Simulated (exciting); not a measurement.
KClO3, space group R3m, Cl K edge of atom 2, with nearest neighbours 3 O at 1.51 Å (site symmetry 3m); the tensor is averaged over the atoms equivalent by symmetry. Method: exciting, all-electron LAPW+lo, PBEsol, exchange and screened direct term (singlet BSE), 3×3×3 shifted k points, 36 conduction bands, |G+q| up to 3 bohr⁻¹, full RPA screening with nempty = 65, Lorentzian half width 0.45 eV.

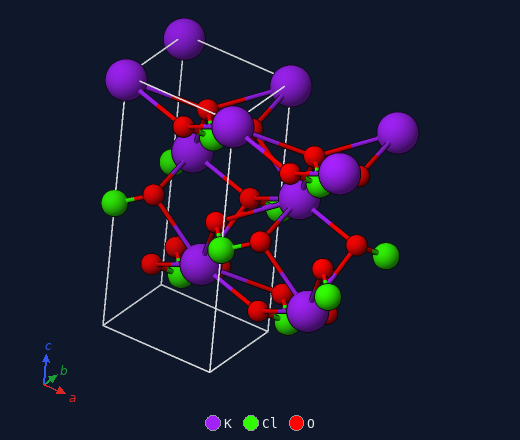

The structure (potassium purple, chlorine green, oxygen red). Bonds to atoms that aren't drawn are left out. 2×1×1 conventional cells are drawn. Some periodic images of atoms are drawn too.

```xyz
5
Lattice="2.9120 1.6812 3.0349 -2.9120 1.6812 3.0349 0.0000 -3.3625 3.0349" Properties=species:S:1:pos:R:3 pbc="T T T"
K     0.0000    0.0000    8.9359
Cl    0.0000    0.0000    4.4534
O     0.0000   -1.3992    5.0208
O    -1.2117    0.6996    5.0208
O     1.2117    0.6996    5.0208
```

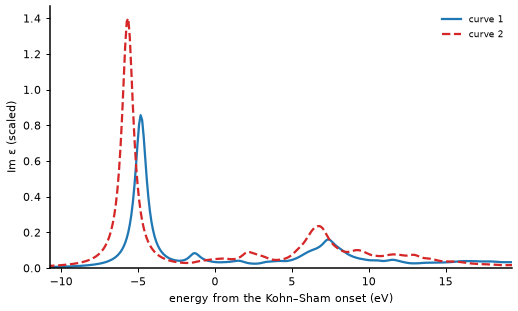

Energy from the Kohn–Sham onset, core level to the lowest empty state found on the meshes used; scaled to the maximum of the polarisation mean.

The curves are the diagonal elements of Im ε for ε ∥ c and ⊥ c. Which is which?

Curve 1: ε ∥ c, maxima -4.8 eV (0.86), -1.3 eV (0.08) and 7.4 eV (0.16). Curve 2: ε ⊥ c, maxima -5.6 eV (1.40) and 6.8 eV (0.23). A K edge probes the empty p states along ε, which follow the bonds' lengths and directions.

Measured cost of this study's runs, whether or not they are used above (exciting, PBEsol, LAPW, KClO3, 5 atoms, k-mesh 3×3×3), on shared hosts:

| run | empty bands | hardware | runs | wall time |
| --- | --- | --- | --- | --- |
| SCF | – | 2 MPI ranks of Arm Neoverse V1 | 2 | 4.5 to 4.9 min each |
| core-level BSE | 36 | 2 MPI ranks of Arm Neoverse V1 | 1 | 21 min |
| independent-particle core spectrum, from stored matrix elements | 36 | 2 threads of Arm Neoverse V1 | 1 | 1.5 s |
| core-level BSE without the direct term, from stored matrix elements | 36 | 2 threads of Arm Neoverse V1 | 1 | 9 s |

Each time is that of one step. Some steps read the files of earlier runs, which need not all be listed here.

[Banner, clock and machine lines of the logs are left out without a mark of their own.]

[Logs are printed without paths, hosts, clocks, repeated set-up lines and the standing remarks that a program may print on its own settings, such as how far it seeks lower states.]

[Hosts, paths, dates, database ids (printed as entryN), source tags and the programs' standing remarks are cut or masked in the printed files.]
